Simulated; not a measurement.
# TiClO: spin-wave dispersion

TiClO in the orthorhombic space group Pmmn, a = 3.380 Å, b = 3.790 Å and c = 8.030 Å. Magnons computed with PBE with a Hubbard term (U − J = 3.0 eV on Ti, a chosen value on which the result depends), from exchange couplings between the atomic moments.

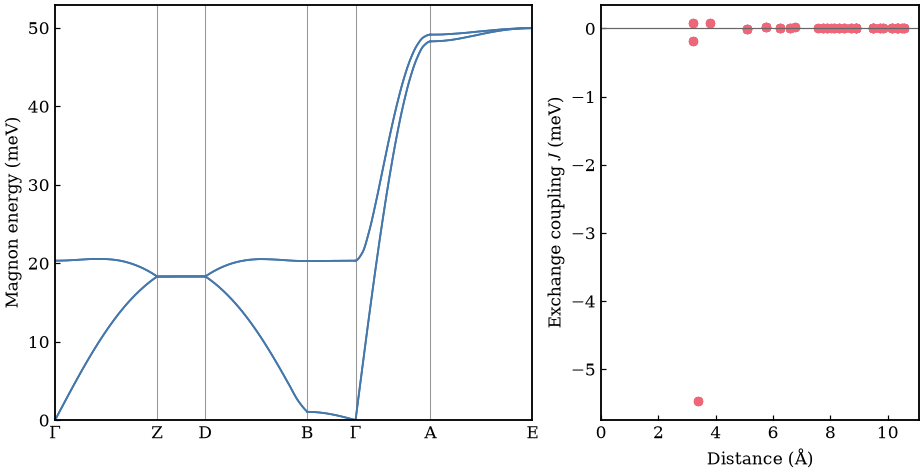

The order computed is antiferromagnetic, with moments of 0.66 μB on Ti. It is the lowest of the few orders that were tried for this material, which needn't be the order found in nature. Four branches, one for each magnetic atom of the cell and coinciding in pairs, reach up to 50.0 meV, at E. From Γ towards Z the energy starts out roughly in proportion to the wavevector, as it should in an antiferromagnet. The right-hand panel shows the strongest couplings. The largest, −5.5 meV between Ti atoms 3.38 Å apart, favours antiparallel moments. Energies are minus the sum of J e·e′ over all pairs, each counted twice, with unit vectors e. The energy of a magnon is set by couplings divided by the moment that turns. Here that is 0.9 μB an atom, more than the 0.7 μB inside the region counted as the atom: part of the spin density lies outside it. The path runs in the Brillouin zone of the magnetic cell, which is smaller than that of the crystal. The calculation knows no magnetic anisotropy, which would open a small gap at Γ.

Cost of the run (SCF, exchange couplings and bands, from a saved state, PBE+U, spin-polarised, TiClO, 12 atoms, k-mesh 4×6×4, cutoff 420 eV): 34 min of wall time on 4 threads of Arm Neoverse V1, shared host. The earlier runs whose files it reads are not counted.
